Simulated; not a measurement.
# LaNi2Ge2: elastic constants, part 4 of 4

The task, for LaNi2Ge2: find the equilibrium cell, tighten the relaxation for response calculations and compute the elastic constants.

DFT LDA, scalar-relativistic, plane waves, PAW. The steps go on from the part before.

**5. Elastic constants, atoms relaxed**

The input, input.yaml:

```yaml
crystal:
  lattice:
    - [-2.0548668314, 2.0548668314, 4.8692079502]
    - [2.0548668314, -2.0548668314, 4.8692079502]
    - [2.0548668314, 2.0548668314, -4.8692079502]
  atoms:
    - { symbol: La, position: [0.0, 0.0, 0.0] }
    - { symbol: Ni, position: [0.25, 0.75, 0.5] }
    - { symbol: Ni, position: [0.75, 0.25, 0.5] }
    - { symbol: Ge, position: [0.635174104, 0.635174104, 0.0] }
    - { symbol: Ge, position: [0.364825896, 0.364825896, 0.0] }
basis:
  ecutwfc: 420
kpoints:
  mp_grid: { grid: [12, 12, 12] }
hamiltonian:
  xc: lda
scf:
  occupations: { method: fermi_dirac, width: 0.15 }
output:
  forces: true
  stress: true
  eigenvalues: true
elastic:
  mode: relaxed_ion
  amplitude: 0.005
  stencil: two_point
```

The run is started by

```sh
$ dft run input.yaml --threads 2 --pin off --max-ram 5120MiB --backend cpu --events-out ev --progress --plain --runs-dir out
```

What it wrote:

```text
Warning: RAYON_NUM_THREADS=2 ignored (pool sized by the plan → 2); use --threads N
band count auto-derived: 48 (N_el = 75.0; filled up to band 38; 45 by the electrons, moments and atoms)
Engine: dft, x86_64-unknown-linux-gnu
Pseudopotentials: kind: paw
Pseudopotential: La, paw, valence charge 11, recommended cutoff 420 eV (normal), La.paw
Pseudopotential: Ni, paw, valence charge 18, recommended cutoff 420 eV (normal), Ni.paw
Pseudopotential: Ge, paw, valence charge 14, recommended cutoff 420 eV (normal), Ge.paw
Functional definition: SPW92
  exchange = slater_x
  correlation = pw_c
Crystal: 5 atoms, lattice volume = 82.240 Å³
Basis set: ecut = 420 eV, 1645 PW (Γ)
Bands: 48, of which v1, the nominal top of the filled ones, is band 38 counted from 1 (37 counted from 0)
Symmetry: 16 space group operations
Space group: I4/mmm (ITA 139), of the structure as read, at distance tolerance 4.3e-5 Å
k-points: 163 of 1728
Non-local potential: La, projectors of the file, l = 0: 3, l = 1: 2, l = 2: 2, l = 3: 3
Non-local potential: Ni, projectors of the file, l = 0: 3, l = 1: 2, l = 2: 3, l = 3: 1
Non-local potential: Ge, projectors of the file, l = 0: 2, l = 1: 2, l = 2: 3, l = 3: 1
PAW form: soft (Blöchl's): semilocal exchange-correlation on the pseudo side does not see the compensation charge
PAW frozen core: La, regenerated for the run's functional, and the local potential with it (the file was generated under x = pbe(κ = 0.804, μ = 0.2195149727645171), c = pbe(β = 0.06672455060314922))
PAW frozen core: Ni, regenerated for the run's functional, and the local potential with it (the file was generated under x = pbe(κ = 0.804, μ = 0.2195149727645171), c = pbe(β = 0.06672455060314922))
PAW frozen core: Ge, regenerated for the run's functional, and the local potential with it (the file was generated under x = pbe(κ = 0.804, μ = 0.2195149727645171), c = pbe(β = 0.06672455060314922))
PAW one-centre angular grid: La, 590 points (default); XC on 64 Gauss nodes
PAW one-centre angular grid: Ni, 590 points (default); XC on 64 Gauss nodes
PAW one-centre angular grid: Ge, 590 points (default); XC on 64 Gauss nodes
Initial density: superposition of atomic densities (neutral atoms: chi_scale 0, normalization atom), corrected by the library's trained network
Initial wavefunctions: pseudopotential atomic-orbital guess
Functional: x = slater, c = lda
SCF iter   1: F=—  HF=-26058.181688 eV  |F-HF|=—  |Δ(HF+E_count)|=         —  Δρ=1.15e-2  dr2=5.18e-2  ethr=1.77e-3  ⟨swp⟩=5.6  Hψ=26757  notcnv=0
preconditioner: auto → Kerker (q_TF=auto, 2.687 Å⁻¹)  [metal: Δε(μ)=0.020 eV  Ē_g=14.269 eV  σ=0.150 eV  W_gap=0.03  n_scr=32 (ndim 8)  ℏωp=30.9 eV  f_vac=0.000  D(μ)=3.75/eV (n_scr^D=32)]
SCF iter   2: F=—  HF=-26058.170477 eV  |F-HF|=—  |Δ(HF+E_count)|=   1.12e-2  Δρ=3.81e-3  dr2=1.02e-2  ethr=6.91e-5  ⟨swp⟩=2.0  Hψ=15176  notcnv=0
SCF iter   3: F=—  HF=-26058.167995 eV  |F-HF|=—  |Δ(HF+E_count)|=   2.48e-3  Δρ=1.48e-3  dr2=2.12e-3  ethr=1.36e-5  ⟨swp⟩=2.0  Hψ=9818  notcnv=0
SCF iter   4: F=—  HF=-26058.167331 eV  |F-HF|=—  |Δ(HF+E_count)|=   6.64e-4  Δρ=3.80e-4  dr2=1.04e-4  ethr=2.83e-6  ⟨swp⟩=2.0  Hψ=12543  notcnv=0
SCF iter   5: F=—  HF=-26058.167255 eV  |F-HF|=—  |Δ(HF+E_count)|=   7.55e-5  Δρ=1.49e-4  dr2=1.60e-5  ethr=1.38e-7  ⟨swp⟩=2.1  Hψ=12799  notcnv=0
SCF iter   6: F=—  HF=-26058.167252 eV  |F-HF|=—  |Δ(HF+E_count)|=   3.05e-6  Δρ=2.28e-5  dr2=7.69e-7  ethr=2.13e-8  ⟨swp⟩=2.0  Hψ=12915  notcnv=0
SCF iter   7: F=—  HF=-26058.167251 eV  |F-HF|=—  |Δ(HF+E_count)|=   1.05e-6  Δρ=7.11e-6  dr2=4.31e-8  ethr=1.03e-9  ⟨swp⟩=2.0  Hψ=13575  notcnv=0
SCF iter   8: F=—  HF=-26058.167251 eV  |F-HF|=—  |Δ(HF+E_count)|=   1.48e-8  Δρ=1.90e-6  dr2=2.94e-9  ethr=5.75e-11  ⟨swp⟩=2.2  Hψ=13192  notcnv=0
SCF iter   9: F=—  HF=-26058.167251 eV  |F-HF|=—  |Δ(HF+E_count)|=  8.15e-10  Δρ=1.05e-6  dr2=1.02e-9  ethr=3.93e-12  ⟨swp⟩=2.0  Hψ=13586  notcnv=0
SCF iter  10: F=—  HF=-26058.167251 eV  |F-HF|=—  |Δ(HF+E_count)|=  1.78e-10  Δρ=2.42e-7  dr2=4.18e-11  ethr=1.35e-12  ⟨swp⟩=2.1  Hψ=11997  notcnv=0
SCF iter  11: F=—  HF=-26058.167251 eV  |F-HF|=—  |Δ(HF+E_count)|=  1.82e-11  Δρ=9.08e-8  dr2=6.40e-12  ethr=5.58e-14 (applied; sched 1.00e-12)  ⟨swp⟩=2.1  Hψ=14127  notcnv=0
SCF iter  12: F=—  HF=-26058.167251 eV  |F-HF|=—  |Δ(HF+E_count)|=    0.00e0  Δρ=2.07e-8  dr2=3.94e-13  ethr=8.53e-15 (applied; sched 1.00e-12)  ⟨swp⟩=2.4  Hψ=12422  notcnv=0
SCF iter  13: F=-26058.167251 eV  HF=-26058.167251 eV  |F-HF|=1.09e-11  |Δ(HF+E_count)|=  1.09e-11  Δρ=4.69e-9  dr2=2.18e-14  ethr=1.00e-12  ⟨swp⟩=5.0  Hψ=27737  notcnv=0
the search or the solves at the SCF's close seem to have found levels that the self-consistency loop had missed (the run counts 1). By its estimate they hold 3.18e-12 electrons. The energies and the density leave them out; if the run goes on with those levels, later outputs use occupations computed again with them
SCF 1 converged in 13 iterations: F = -26058.167251 eV  dr2 = 2.18e-14
relax step   1: F+E_penalty+E_count = -26058.16725099 eV  Δ(F+E_penalty+E_count) = +0.000e0 eV  max|allowed force component| = 2.570e-4 eV/Å  Δτ_max = 0.0000 Å  (13 SCF iters, accepted)
[... from here on, the SCF cycles and remarks between the steps are left out ...]
relax step   2: F+E_penalty+E_count = -26058.16725100 eV  Δ(F+E_penalty+E_count) = -4.700e-9 eV  max|allowed force component| = 1.229e-4 eV/Å  Δτ_max = 0.0000 Å  (10 SCF iters, accepted)
relax step   3: F+E_penalty+E_count = -26058.16725100 eV  Δ(F+E_penalty+E_count) = -1.390e-9 eV  max|allowed force component| = 6.812e-9 eV/Å  Δτ_max = 0.0000 Å  (9 SCF iters, accepted)
relax step   1: F+E_penalty+E_count = -26058.16565183 eV  Δ(F+E_penalty+E_count) = +0.000e0 eV  max|allowed force component| = 3.039e-2 eV/Å  Δτ_max = 0.0000 Å  (14 SCF iters, accepted)
relax step   2: F+E_penalty+E_count = -26058.16586423 eV  Δ(F+E_penalty+E_count) = -2.124e-4 eV  max|allowed force component| = 6.659e-3 eV/Å  Δτ_max = 0.0036 Å  (12 SCF iters, accepted)
relax step   3: F+E_penalty+E_count = -26058.16587153 eV  Δ(F+E_penalty+E_count) = -7.297e-6 eV  max|allowed force component| = 2.224e-4 eV/Å  Δτ_max = 0.0011 Å  (10 SCF iters, accepted)
relax step   4: F+E_penalty+E_count = -26058.16587154 eV  Δ(F+E_penalty+E_count) = -1.043e-8 eV  max|allowed force component| = 7.473e-7 eV/Å  Δτ_max = 0.0000 Å  (11 SCF iters, accepted)
relax step   1: F+E_penalty+E_count = -26058.16563921 eV  Δ(F+E_penalty+E_count) = +0.000e0 eV  max|allowed force component| = 2.845e-2 eV/Å  Δτ_max = 0.0000 Å  (14 SCF iters, accepted)
relax step   2: F+E_penalty+E_count = -26058.16584148 eV  Δ(F+E_penalty+E_count) = -2.023e-4 eV  max|allowed force component| = 1.691e-3 eV/Å  Δτ_max = 0.0044 Å  (12 SCF iters, accepted)
relax step   3: F+E_penalty+E_count = -26058.16584209 eV  Δ(F+E_penalty+E_count) = -6.057e-7 eV  max|allowed force component| = 7.147e-6 eV/Å  Δτ_max = 0.0002 Å  (9 SCF iters, accepted)
relax step   1: F+E_penalty+E_count = -26058.16616265 eV  Δ(F+E_penalty+E_count) = +0.000e0 eV  max|allowed force component| = 1.567e-2 eV/Å  Δτ_max = 0.0000 Å  (13 SCF iters, accepted)
relax step   2: F+E_penalty+E_count = -26058.16618450 eV  Δ(F+E_penalty+E_count) = -2.185e-5 eV  max|allowed force component| = 5.549e-4 eV/Å  Δτ_max = 0.0014 Å  (10 SCF iters, accepted)
relax step   3: F+E_penalty+E_count = -26058.16618453 eV  Δ(F+E_penalty+E_count) = -2.733e-8 eV  max|allowed force component| = 1.272e-6 eV/Å  Δτ_max = 0.0000 Å  (11 SCF iters, accepted)
relax step   1: F+E_penalty+E_count = -26058.16614786 eV  Δ(F+E_penalty+E_count) = +0.000e0 eV  max|allowed force component| = 1.671e-2 eV/Å  Δτ_max = 0.0000 Å  (14 SCF iters, accepted)
relax step   2: F+E_penalty+E_count = -26058.16617434 eV  Δ(F+E_penalty+E_count) = -2.648e-5 eV  max|allowed force component| = 1.149e-3 eV/Å  Δτ_max = 0.0015 Å  (10 SCF iters, accepted)
relax step   3: F+E_penalty+E_count = -26058.16617446 eV  Δ(F+E_penalty+E_count) = -1.263e-7 eV  max|allowed force component| = 2.721e-6 eV/Å  Δτ_max = 0.0001 Å  (8 SCF iters, accepted)
relax step   1: F+E_penalty+E_count = -26058.16665031 eV  Δ(F+E_penalty+E_count) = +0.000e0 eV  max|allowed force component| = 3.342e-2 eV/Å  Δτ_max = 0.0000 Å  (12 SCF iters, accepted)
relax step   2: F+E_penalty+E_count = -26058.16677639 eV  Δ(F+E_penalty+E_count) = -1.261e-4 eV  max|allowed force component| = 1.300e-2 eV/Å  Δτ_max = 0.0024 Å  (10 SCF iters, accepted)
relax step   3: F+E_penalty+E_count = -26058.16690543 eV  Δ(F+E_penalty+E_count) = -1.290e-4 eV  max|allowed force component| = 1.251e-2 eV/Å  Δτ_max = 0.0047 Å  (11 SCF iters, accepted)
relax step   4: F+E_penalty+E_count = -26058.16713295 eV  Δ(F+E_penalty+E_count) = -2.275e-4 eV  max|allowed force component| = 7.616e-3 eV/Å  Δτ_max = 0.0156 Å  (12 SCF iters, accepted)
relax step   5: F+E_penalty+E_count = -26058.16713067 eV  Δ(F+E_penalty+E_count) = +2.286e-6 eV  max|allowed force component| = 9.324e-3 eV/Å  Δτ_max = 0.0018 Å  (11 SCF iters, rejected (line search))
relax step   6: F+E_penalty+E_count = -26058.16713939 eV  Δ(F+E_penalty+E_count) = -6.443e-6 eV  max|allowed force component| = 6.690e-4 eV/Å  Δτ_max = 0.0009 Å  (10 SCF iters, accepted)
relax step   7: F+E_penalty+E_count = -26058.16713977 eV  Δ(F+E_penalty+E_count) = -3.714e-7 eV  max|allowed force component| = 5.403e-5 eV/Å  Δτ_max = 0.0005 Å  (9 SCF iters, accepted)
relax step   8: F+E_penalty+E_count = -26058.16713977 eV  Δ(F+E_penalty+E_count) = -8.604e-9 eV  max|allowed force component| = 1.037e-5 eV/Å  Δτ_max = 0.0001 Å  (11 SCF iters, accepted)
relax step   1: F+E_penalty+E_count = -26058.16665032 eV  Δ(F+E_penalty+E_count) = +0.000e0 eV  max|allowed force component| = 3.342e-2 eV/Å  Δτ_max = 0.0000 Å  (12 SCF iters, accepted)
relax step   2: F+E_penalty+E_count = -26058.16710286 eV  Δ(F+E_penalty+E_count) = -4.525e-4 eV  max|allowed force component| = 1.308e-2 eV/Å  Δτ_max = 0.0230 Å  (12 SCF iters, accepted)
relax step   3: F+E_penalty+E_count = -26058.16713037 eV  Δ(F+E_penalty+E_count) = -2.751e-5 eV  max|allowed force component| = 5.881e-3 eV/Å  Δτ_max = 0.0031 Å  (11 SCF iters, accepted)
relax step   4: F+E_penalty+E_count = -26058.16713977 eV  Δ(F+E_penalty+E_count) = -9.409e-6 eV  max|allowed force component| = 9.663e-5 eV/Å  Δτ_max = 0.0011 Å  (10 SCF iters, accepted)
relax step   5: F+E_penalty+E_count = -26058.16713979 eV  Δ(F+E_penalty+E_count) = -1.307e-8 eV  max|allowed force component| = 1.330e-4 eV/Å  Δτ_max = 0.0001 Å  (8 SCF iters, accepted)
relax step   6: F+E_penalty+E_count = -26058.16713979 eV  Δ(F+E_penalty+E_count) = -2.154e-9 eV  max|allowed force component| = 2.548e-6 eV/Å  Δτ_max = 0.0000 Å  (10 SCF iters, accepted)
relax step   1: F+E_penalty+E_count = -26058.16697221 eV  Δ(F+E_penalty+E_count) = +0.000e0 eV  max|allowed force component| = 3.761e-4 eV/Å  Δτ_max = 0.0000 Å  (13 SCF iters, accepted)
relax step   2: F+E_penalty+E_count = -26058.16697222 eV  Δ(F+E_penalty+E_count) = -1.303e-8 eV  max|allowed force component| = 4.933e-8 eV/Å  Δτ_max = 0.0000 Å  (11 SCF iters, accepted)
relax step   1: F+E_penalty+E_count = -26058.16697222 eV  Δ(F+E_penalty+E_count) = +0.000e0 eV  max|allowed force component| = 3.761e-4 eV/Å  Δτ_max = 0.0000 Å  (13 SCF iters, accepted)
relax step   2: F+E_penalty+E_count = -26058.16697223 eV  Δ(F+E_penalty+E_count) = -1.007e-8 eV  max|allowed force component| = 1.798e-4 eV/Å  Δτ_max = 0.0000 Å  (10 SCF iters, accepted)
relax step   3: F+E_penalty+E_count = -26058.16697223 eV  Δ(F+E_penalty+E_count) = -2.976e-9 eV  max|allowed force component| = 1.545e-8 eV/Å  Δτ_max = 0.0000 Å  (10 SCF iters, accepted)
iter 1 solved again at ethr=1.00e-12 eV; its pass at ethr=3.10e-3 eV (dr2=8.16e-15 eV) is discarded
SCF iter   1: F=—  HF=-26058.166972 eV  |F-HF|=—  |Δ(HF+E_count)|=         —  Δρ=8.18e-11  dr2=3.24e-18  ethr=1.00e-12  ⟨swp⟩=2.6  Hψ=53856  notcnv=0
iter 2 did not close the SCF: its close was put off for the readings that it lacked (scf_convergence_deferred on its scf_iter line)
SCF iter   2: F=-26058.166972 eV  HF=-26058.166972 eV  |F-HF|=0.00e0  |Δ(HF+E_count)|=  1.09e-11  Δρ=7.05e-11  dr2=3.63e-18  ethr=1.33e-16 (applied; sched 1.00e-12)  ⟨swp⟩=3.0  Hψ=26327  notcnv=0
iter 3 did not close the SCF: its close was put off for the readings that it lacked (scf_convergence_deferred on its scf_iter line)
SCF iter   3: F=-26058.166972 eV  HF=-26058.166972 eV  |F-HF|=0.00e0  |Δ(HF+E_count)|=    0.00e0  Δρ=2.81e-11  dr2=8.20e-19  ethr=1.33e-16 (applied; sched 1.00e-12)  ⟨swp⟩=1.0  Hψ=13440  notcnv=0
iter 4 did not close the SCF: its close was put off for the readings that it lacked (scf_convergence_deferred on its scf_iter line)
SCF iter   4: F=-26058.166972 eV  HF=-26058.166972 eV  |F-HF|=0.00e0  |Δ(HF+E_count)|=  7.28e-12  Δρ=1.06e-11  dr2=8.79e-20  ethr=1.33e-16 (applied; sched 1.00e-12)  ⟨swp⟩=1.0  Hψ=13440  notcnv=0
iter 5 did not close the SCF: its close was put off for the readings that it lacked (scf_convergence_deferred on its scf_iter line)
SCF iter   5: F=-26058.166972 eV  HF=-26058.166972 eV  |F-HF|=7.28e-12  |Δ(HF+E_count)|=  7.28e-12  Δρ=4.70e-12  dr2=2.61e-20  ethr=1.33e-16 (applied; sched 1.00e-12)  ⟨swp⟩=1.0  Hψ=13440  notcnv=0
SCF iter   6: F=-26058.166972 eV  HF=-26058.166972 eV  |F-HF|=0.00e0  |Δ(HF+E_count)|=  7.28e-12  Δρ=2.87e-12  dr2=5.00e-21  ethr=1.00e-12  ⟨swp⟩=1.6  Hψ=28577  notcnv=0
SCF 44 converged in 6 iterations: F = -26058.166972 eV  dr2 = 5.00e-21
SCF converged after 14 iterations
Free energy (F): -26058.167251 eV
Harris-Foulkes:  -26058.167251 eV  (|F-HF|=3.64e-12)
Internal energy: -26057.894112 eV  (E = F + TS)
E sigma→0 (E₀):  -26058.030682 eV
Entropy (-TS):   -0.273139 eV (-54.628 meV/atom)
Fermi energy:    14.564987 eV
--- Per-component energies (eV) ---
  E_band       = -814.678193
  E_kinetic    = 994.189765
  E_local      = -13905.369286  (includes V_loc(G=0)·N_el)
  E_nonlocal   = 2225.794061
  E_hartree    = 6068.955856
  E_xc         = -462.964074
  E_vxc        = -503.239639  (∫ρ·V_xc dr)
  E_paw        = -12259.209130  (= ΣΔE_a)
  E_vpaw       = -1763.966256  (= ΣTr[D̂ρ^β])
  E_aug_tail   = 0.001450  (compensation charges beyond the density's cutoff)
  E_ewald      = -8724.300365
  E_core_change = 5.007610  (= ΣΔE_core)
  E_smearing   = -0.273139  (= −TS)
  E_closure    = -0.000000  (closes the sum)
  Σ components = -26058.167251   (vs F -26058.167251, Δ=0.00e0)
--- Forces (eV/Å), atoms counted from 1 ---
  atom   1  La     0.00000000     0.00000000    -0.00000000
  atom   2  Ni    -0.00000000     0.00000000    -0.00000000
  atom   3  Ni     0.00000000     0.00000000     0.00000000
  atom   4  Ge    -0.00000000     0.00000000    -0.00000001
  atom   5  Ge     0.00000000     0.00000000     0.00000001
  max |Σ_I F_I| component: 1.39e-17 eV/Å
--- Stress (GPa, compression-positive) ---
       -0.008217      -0.000000       0.000000
       -0.000000      -0.008217      -0.000000
        0.000000      -0.000000      -0.006097
  P = ⅓ Tr σ = -0.0075 GPa (-0.075 kbar)
--- Band table (eV; the first three rows and the last of 163) ---
  k-point 0: bands = ["-87.7847", "-87.7820", "-48.6380", "-48.6380", "-48.6210", "-48.6187", "-48.6187", "-48.6175", "-17.4658", "-9.6590", "-9.6092", "-9.6092", "-9.5650", "-9.5650", "-9.5514", "-9.5496", "-9.5353", "-9.5315", "-9.5175", "-1.3023", "-1.1019", "-1.1019", "3.3776", "7.0877", "9.2244", "11.5286", "11.5286", "11.7863", "12.2069", "12.2069", "12.5852", "12.8193", "13.1278", "13.1278", "13.1546", "13.2357", "13.6743", "14.0682", "15.9932", "15.9932", "16.4848", "17.1742", "17.3072", "17.3219", "17.3219", "18.0430", "18.2007", "18.2007"]
[... 3 lines left out ...]
--- Elastic constants: 4 strain directions × 2 members + reference (group order 16) ---
  dense FFT box of the reference and of every strained cell: 40×40×40
  strains applied: 11, 33, 23, 12; error gains: componentwise 1.00 (the most a stress slope's error grows in a printed constant), spectral 1.41 (1 for all six strains in a standard setting)
  reference relaxed by the batch: 3 steps; max|allowed force component| 2.57e-4 eV/Å at the deck's positions, 6.81e-9 at the last accepted step, 8.72e-9 by the solve of record
  largest displacement 2.4e-5 Å; the constants are those of the deck's cell at these positions:
  atoms:
    - { symbol: La, position: [-1.391656229785155e-22, -1.3916562297892994e-22, 3.822234577168715e-34] }
    - { symbol: Ni, position: [0.25000000000000006, 0.75, 0.5] }
    - { symbol: Ni, position: [0.75, 0.25000000000000006, 0.5] }
    - { symbol: Ge, position: [0.6351765364644011, 0.6351765364644011, -3.954035769484878e-35] }
    - { symbol: Ge, position: [0.364823463535599, 0.364823463535599, -5.418493461886684e-35] }
  C = ∂σ_k/∂η_j (tension-positive GPa; Voigt order 11 22 33 23 13 12):
       216.798     76.817     95.808      0.000     -0.000      0.000
        76.817    216.798     95.808     -0.000     -0.000      0.000
        95.832     95.832    166.832      0.000     -0.000      0.000
        -0.000      0.000     -0.000     17.464      0.000      0.000
         0.000     -0.000     -0.000     -0.000     17.464      0.000
        -0.000      0.000      0.000      0.000      0.000     43.022
  reference stress σ⁰ (GPa):      0.008      0.008      0.006      0.000     -0.000      0.000
  C* (energy form; C + prestress term) asymmetry max|C*_kj − C*_jk| = 2.126e-2 GPa — a small one proves nothing (zero by symmetry where the batch's group is 432, −43m or m−3m); a large one is finite-difference/SCF noise where every solve meets its electron count
  moduli (Voigt/Reuss/Hill, GPa): K = 126.37/125.50/125.93   G = 37.72/28.28/33.00   E = 91.05   ν = 0.380
  mechanically stable: yes (min eigenvalue of sym C = 17.46 GPa)
  the stresses are not corrected for the forces that the relaxations left standing (`elastic.f_tol`)
  strain η (Voigt 11):  stress-route row diagonal C_11 = 216.80 GPa, energy-path curvature d²(F+E_count+ΔE)/dδ²/Ω₀ = 216.87 GPa
         δ    σ_11 (GPa)             F (eV)   n_scf  n_hpsi   n_pw
    -5.000e-3      -1.0870      -26058.1658715       6  155145   1637   relax 4 steps, max|allowed force component| 7.47e-7 eV/Å
     5.000e-3       1.0810      -26058.1658421       6  157122   1649   relax 3 steps, max|allowed force component| 7.15e-6 eV/Å
  strain η (Voigt 33):  stress-route row diagonal C_33 = 166.83 GPa, energy-path curvature d²(F+E_count+ΔE)/dδ²/Ω₀ = 166.71 GPa
         δ    σ_33 (GPa)             F (eV)   n_scf  n_hpsi   n_pw
    -5.000e-3      -0.8453      -26058.1661845       6   90307   1633   relax 3 steps, max|allowed force component| 1.27e-6 eV/Å
     5.000e-3       0.8230      -26058.1661745       6   91000   1653   relax 3 steps, max|allowed force component| 2.72e-6 eV/Å
  strain η (Voigt 23):  stress-route row diagonal C_44 = 17.46 GPa, energy-path curvature d²(F+E_count+ΔE)/dδ²/Ω₀ = 16.78 GPa
         δ    σ_23 (GPa)             F (eV)   n_scf  n_hpsi   n_pw
    -5.000e-3      -0.0872      -26058.1671398       6  263837   1641   relax 8 steps, max|allowed force component| 1.04e-5 eV/Å
     5.000e-3       0.0874      -26058.1671398       6  263626   1641   relax 6 steps, max|allowed force component| 2.55e-6 eV/Å
  strain η (Voigt 12):  stress-route row diagonal C_66 = 43.02 GPa, energy-path curvature d²(F+E_count+ΔE)/dδ²/Ω₀ = 43.09 GPa
         δ    σ_12 (GPa)             F (eV)   n_scf  n_hpsi   n_pw
    -5.000e-3      -0.2151      -26058.1669722       6  155093   1645   relax 2 steps, max|allowed force component| 4.93e-8 eV/Å
     5.000e-3       0.2151      -26058.1669722       6  155170   1645   relax 3 steps, max|allowed force component| 1.55e-8 eV/Å
```

Wall time 52 min (2 threads of AMD EPYC 7R43 (Zen 3), shared host); peak memory 1.7 GiB.

Derived from the tensor and the density, 8.108 g/cm³, with v_l = √((B+4G/3)/ρ), v_t = √(G/ρ), v_m = [(2/v_t³+1/v_l³)/3]^(−1/3) and Θ = (ħ/k_B)·v_m·(6π²n/V)^(1/3):

| quantity | value |
| --- | --- |
| bulk modulus B | 125.9 GPa |
| shear modulus G | 33.0 GPa |
| B/G | 3.82 |
| universal anisotropy index | 1.68 |
| sound speeds v_l, v_t | 4578, 2017 m/s |
| Debye temperature Θ | 267 K |

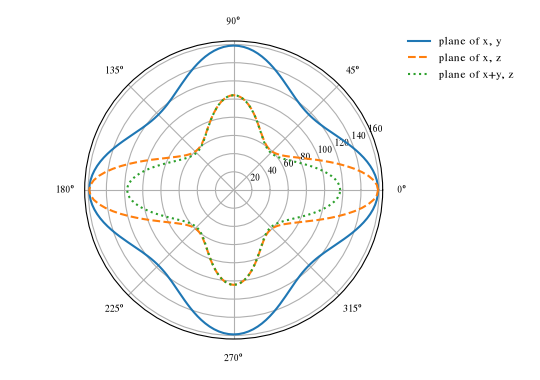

Young's modulus (GPa, as the radius) by direction in planes through the Cartesian axes; the angle runs from the first direction named to the second, and planes that repeat another are left out.

**6. Summary of results**

What follows sums up all 4 parts. Changes of volume or cell count from the first structure of part 1.

| quantity | value |
| --- | --- |
| relaxed cell (conventional) | a = 4.110 Å, b = 4.110 Å, c = 9.738 Å, α = 90.00°, β = 90.00°, γ = 90.00° |
| space group (0.01 Å) | I4/mmm (No. 139) |
| volume | 16.45 Å³/atom |
| C11, C12, C44 (relaxed-ion) | 217, 77, 17 GPa |
| C33, C13, C66 (relaxed-ion) | 167, 96, 43 GPa |
| B, G, E (Hill) (relaxed-ion) | 126, 33, 91 GPa |
| Poisson ratio (relaxed-ion) | 0.38 |
| Debye temperature | 267 K |

In words: Relaxation lowered the volume by 4.9 %. A measured lattice constant a of LaNi2Ge2 is 4.18586 Å (300 K; powder; “Structural, Thermal, Magnetic and Electronic Transport Properties of the LaNi2(Ge1-xPx)2 System”, 2011, arxiv:1112.1864); the calculated 4.110 Å misses it by -1.8 %. Against the measured lattice constant c of LaNi2Ge2, 9.9042 Å (300 K; powder; “Structural, Thermal, Magnetic and Electronic Transport Properties of the LaNi2(Ge1-xPx)2 System”, 2011, arxiv:1112.1864), the calculated 9.738 Å is off by -1.7 %. That is the cell relaxed with LDA, without thermal expansion or zero-point motion. The tensor is positive definite (least eigenvalue 17 GPa), so the crystal resists every homogeneous strain. B/G = 3.82 lies over 1.75, which by Pugh's rule of thumb suggests ductile behaviour; Young's modulus ranges from about 58 to 159 GPa with direction. A measured Debye temperature of LaNi2Ge2 is 297 K (ceramic; “Structural, Thermal, Magnetic and Electronic Transport Properties of the LaNi2(Ge1-xPx)2 System”, 2011, arxiv:1112.1864); the calculated 267 K misses it by -10.2 %. The runs treat La without spin-orbit coupling. The final runs have no spin polarisation, so no magnetic state was tried and one may lie lower.
